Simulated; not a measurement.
## Run report: Cu, single-point calculation

The run: single-point calculation of Cu (P6₃/mmc, 2 atoms in the cell). Method and program: DFT PBEsol, scalar-relativistic, plane waves, PAW, no spin polarisation.

The structure derives from a Materials Project entry. It belongs to a series of runs on one base structure; here: the database's cell and atoms. Figures and captions count atoms from 1; the log counts them from 0 in places.

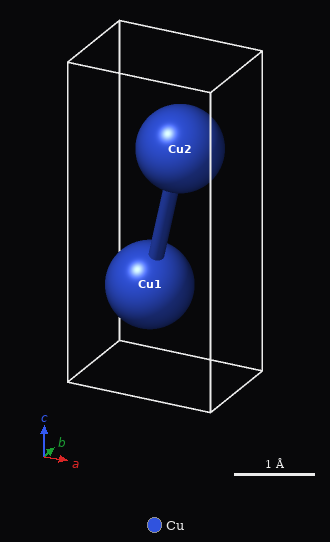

The input geometry (ball-and-stick view of the cell of the calculation, seen slightly off an axis; atoms are numbered from 1 in the order of the input). Near neighbours in the crystal (not all of them lie inside the picture): Cu has 12 Cu at 2.52 to 2.53 Å.

Key numbers:

| quantity | value |
| --- | --- |
| outcome | converged |
| space group (tolerance 0.01 Å) | P6₃/mmc (194) |
| electrons treated | 38 |
| free energy | −13177.5240 eV |
| Fermi energy | 17.220 eV |
| gap on the k-point mesh | none (metallic) |
| pressure | −1.55 GPa |
| largest force (length of the vector) | under 0.001 eV/Å |
| hardware | 1 thread of Intel Xeon (Granite Rapids), 192 GiB of memory available, shared host |
| wall time | 3.3 s |
| peak memory | 0.42 GiB |

Input:
```yaml
crystal:
  lattice:
    - [2.5340966698, 0.0, 0.0]
    - [-1.2670483349, 2.1945920917, 0.0]
    - [0.0, 0.0, 4.112571]
  atoms:
    - { symbol: Cu, position: [0.33333333, 0.66666667, 0.25] }
    - { symbol: Cu, position: [0.66666667, 0.33333333, 0.75] }
basis:
  ecutwfc: 420
kpoints:
  mp_grid: { grid: [18, 18, 10] }
hamiltonian:
  xc: pbesol
scf:
  occupations: { method: gaussian, width: 0.1 }
output:
  forces: true
  stress: true
  eigenvalues: true
  populations: true
  write_density: true
  write_potential: true
  elf: true
  volumetric_format: npy
```

Run as:
```bash
dft run input.yaml --threads 1 --pin off --max-ram 2560MiB --backend cpu --events-out ev --progress --plain --runs-dir out
```

Log:
```
Engine: dft, x86_64-unknown-linux-gnu
Pseudopotentials: kind: paw
Pseudopotential: Cu, paw, valence charge 19, recommended cutoff 420 eV (normal), Cu.paw
Functional definition: PBEsol
  exchange = pbesol_x
  correlation = pbesol_c
Crystal: 2 atoms, lattice volume = 22.871 Å³
Basis set: ecut = 420 eV, 451 PW (Γ), exchange–correlation on 36×36×60 points (8 copies of the dense FFT grid, shifted against one another)
Bands: 23, of which v1, the nominal top of the filled ones, is band 19 counted from 1 (18 counted from 0)
Symmetry: 24 space group operations
Space group: P63/mmc (ITA 194), of the structure as read, at distance tolerance 2.8e-5 Å
k-points: 222 of 3240
Non-local potential: Cu, projectors of the file, l = 0: 3, l = 1: 2, l = 2: 3, l = 3: 1
PAW form: soft (Blöchl's): semilocal exchange-correlation on the pseudo side does not see the compensation charge
PAW frozen core: Cu, regenerated for the run's functional, and the local potential with it (the file was generated under x = pbe(κ = 0.804, μ = 0.2195149727645171), c = pbe(β = 0.06672455060314922))
PAW one-centre angular grid: Cu, 590 points (default); XC on 64 Gauss nodes
Initial density: superposition of atomic densities (neutral atoms: chi_scale 0, normalization atom), corrected by the library's trained network
Initial wavefunctions: pseudopotential atomic-orbital guess
Functional: x = pbesol(κ = 0.804, μ = 0.12345679012345678), c = pbesol(β = 0.046)
SCF iter   1: F=—  HF=-13177.536736 eV  |F-HF|=—  |Δ(HF+E_count)|=         —  Δρ=2.19e-2  dr2=5.69e-2  ethr=1.77e-3  ⟨swp⟩=4.9  Hψ=18743  notcnv=0
preconditioner: auto → none  [metal: Δε(μ)=0.007 eV  Ē_g=10.997 eV  σ=0.100 eV  W_gap=0.04  n_scr=8 (ndim 8)  ℏωp=36.4 eV  f_vac=0.000  D(μ)=0.96/eV (n_scr^D=2)  sad-step TF]
SCF iter   2: F=—  HF=-13177.524788 eV  |F-HF|=—  |Δ(HF+E_count)|=   1.19e-2  Δρ=5.45e-3  dr2=3.89e-3  ethr=1.50e-4  ⟨swp⟩=2.5  Hψ=9417  notcnv=0  defer=42
SCF iter   3: F=—  HF=-13177.524037 eV  |F-HF|=—  |Δ(HF+E_count)|=   7.51e-4  Δρ=1.41e-3  dr2=2.58e-4  ethr=1.02e-5  ⟨swp⟩=1.0  Hψ=5075  notcnv=0  defer=42
SCF iter   4: F=—  HF=-13177.523950 eV  |F-HF|=—  |Δ(HF+E_count)|=   8.76e-5  Δρ=8.60e-5  dr2=6.64e-7  ethr=6.79e-7  ⟨swp⟩=2.4  Hψ=7301  notcnv=0  defer=42
SCF iter   5: F=—  HF=-13177.523954 eV  |F-HF|=—  |Δ(HF+E_count)|=   4.58e-6  Δρ=8.90e-6  dr2=3.32e-9  ethr=1.75e-9  ⟨swp⟩=2.0  Hψ=7791  notcnv=0  defer=42
SCF iter   6: F=-13177.523954 eV  HF=-13177.523954 eV  |F-HF|=2.00e-11  |Δ(HF+E_count)|=   8.08e-9  Δρ=5.63e-7  dr2=3.15e-11  ethr=8.73e-12  ⟨swp⟩=5.0  Hψ=29041  notcnv=0
SCF 1 converged in 6 iterations: F = -13177.523954 eV  dr2 = 3.15e-11
  greatest PAW one-centre occupation: 1.000 electrons in one spin orbital (limit 2), on the Cu atom at site 1 (counted from 0), in its partial waves of l = 0
SCF converged after 6 iterations
Free energy (F): -13177.523954 eV
Harris-Foulkes:  -13177.523954 eV  (|F-HF|=2.00e-11)
Internal energy: -13177.519401 eV  (E = F + TS)
E sigma→0 (E₀):  -13177.521678 eV
Entropy (-TS):   -0.004553 eV (-2.276 meV/atom)
Fermi energy:    17.219797 eV
--- Per-component energies (eV) ---
  E_band       = -698.883316
  E_kinetic    = 601.001146
  E_local      = -7980.659658  (includes V_loc(G=0)·N_el)
  E_nonlocal   = 782.419003
  E_hartree    = 3513.643304
  E_xc         = -178.592599
  E_vxc        = -231.498699  (∫ρ·V_xc dr)
  E_paw        = -3251.906224  (= ΣΔE_a)
  E_vpaw       = -897.432876  (= ΣTr[D̂ρ^β])
  E_aug_tail   = 0.000513  (compensation charges beyond the density's cutoff)
  E_ewald      = -6663.837290
  E_core_change = 0.412404  (= ΣΔE_core)
  E_smearing   = -0.004553  (= −TS)
  E_closure    = -0.000000  (closes the sum)
  Σ components = -13177.523954   (vs F -13177.523954, Δ=0.00e0)
--- Forces (eV/Å), atoms counted from 1 ---
  atom   1  Cu     0.00000000     0.00000000    -0.00000000
  atom   2  Cu     0.00000000    -0.00000000     0.00000000
  max |Σ_I F_I| component: 0.00e0 eV/Å
--- Stress (GPa, compression-positive) ---
       -1.949887      -0.000000       0.000000
       -0.000000      -1.949887      -0.000000
        0.000000      -0.000000      -0.749145
  P = ⅓ Tr σ = -1.5496 GPa (-15.496 kbar)
--- Band table (eV; the first three rows and the last of 222) ---
  k-point 0: bands = ["-95.0405", "-95.0238", "-52.6220", "-52.5135", "-52.5135", "-52.4961", "-52.4943", "-52.4943", "7.5906", "12.0057", "14.2010", "14.2456", "14.2456", "14.4734", "14.4734", "14.7542", "14.7542", "15.5690", "15.5690", "16.1645", "21.2740", "38.7945", "39.2023"]
  k-point 1: bands = ["-95.0401", "-95.0242", "-52.6189", "-52.5130", "-52.5130", "-52.4992", "-52.4948", "-52.4948", "7.6850", "11.9501", "14.1814", "14.2250", "14.2250", "14.4534", "14.4534", "14.8010", "14.8010", "15.5643", "15.5643", "15.7407", "21.9341", "38.8033", "39.2964"]
  k-point 2: bands = ["-95.0389", "-95.0254", "-52.6101", "-52.5116", "-52.5116", "-52.5082", "-52.4961", "-52.4961", "7.9654", "11.7399", "14.1264", "14.1863", "14.1863", "14.3996", "14.3996", "14.9152", "14.9152", "14.9354", "15.5460", "15.5460", "23.4891", "37.9055", "38.8794"]
  k-point 221: bands = ["-95.0204", "-95.0204", "-52.5949", "-52.5949", "-52.5682", "-52.5682", "-52.5203", "-52.5203", "13.2297", "13.2297", "13.3386", "13.3386", "13.8948", "13.8948", "14.7731", "14.7731", "15.5938", "15.5938", "21.3353", "21.3353", "22.8871", "22.8871", "24.3226"]
--- Löwdin populations: 2 sites ---
  site symbol       q [e]
     0     Cu     18.8377
     1     Cu     18.8377
  spilling = 0.008544 (of n_electrons = 38.000000)
```

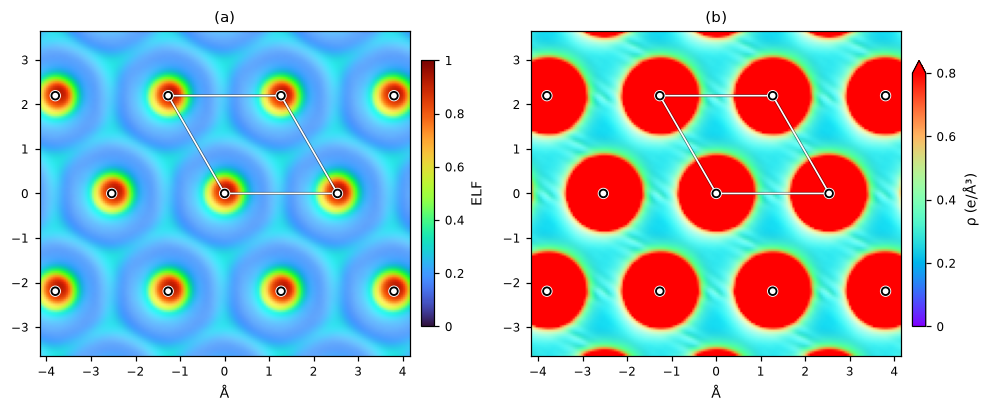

(a) ELF; (b) valence pseudo-density on the (001) plane of the conventional cell. Circles mark the nuclei in the plane (Cu). Cu–Cu (2.53 Å): ρ at the midpoint is about 0.31 e/Å³; the ELF is about 0.20 at the midpoint; no localised pair between them. Away from the nuclei the density in this plane falls to 0.22 e/Å³ at its lowest. The strong features right at Cu lie inside the PAW spheres (semicore, d or f shells) and say nothing about bonding. The fields are those of the smooth PAW valence density.

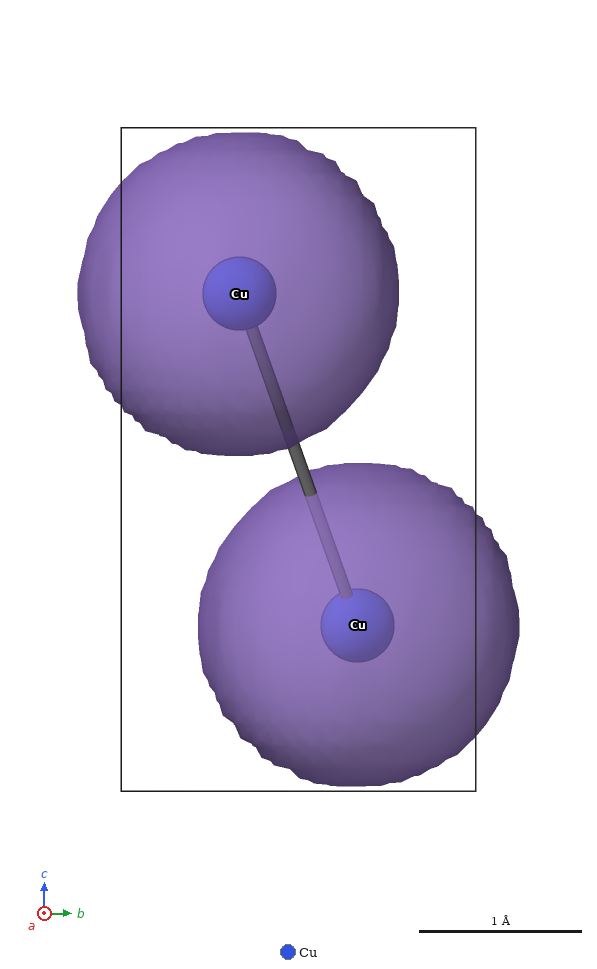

Isosurface of the valence pseudo-density at 0.4 e/Å³ (purple), seen along the a axis. Sticks mark near contacts. The outline is the cell set on symmetry axes. At this value the density breaks into separate islands; it holds about 90 % of the electrons treated as valence (semicore included). It is pinched off along the Cu–Cu (2.52 Å) contacts. On the grid the lowest density along these lines, outside the cores, is 0.28 e/Å³ (Cu–Cu, 2.52 Å).

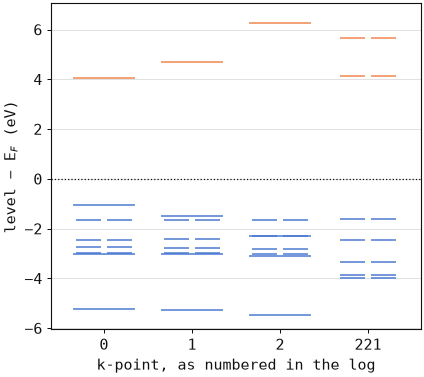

Kohn–Sham levels near the Fermi level (dotted) at the few k-points that the log prints; levels within 0.02 eV of each other stand side by side. The system is metallic on the full mesh.
